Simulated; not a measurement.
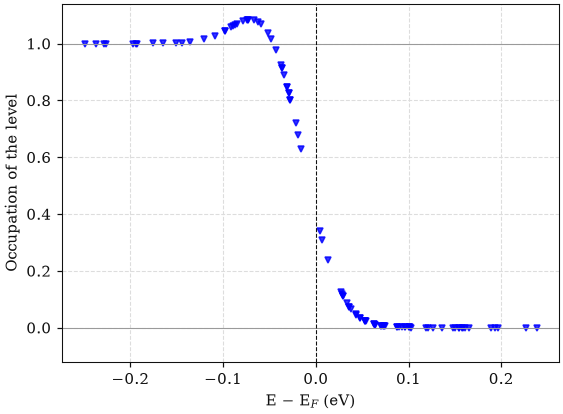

Occupations of the one-electron levels of the k mesh against their energy, from a run on Ti3Ga, space group Fm-3m (No. 225), 4 atoms in the cell, with the program.

Q: Name the smearing function and its width.

A: cold (Marzari-Vanderbilt) smearing with a width of 0.05 eV. The occupations overshoot 1 below the Fermi level (up to 1.08) but never turn negative, and they are not symmetric about it.

Cost: the run behind this (4 atoms in its input) needed 9.3 s on one thread of Intel Xeon Platinum 8259CL (Skylake/Cascade Lake). The host was shared with other jobs. The program was a development build.
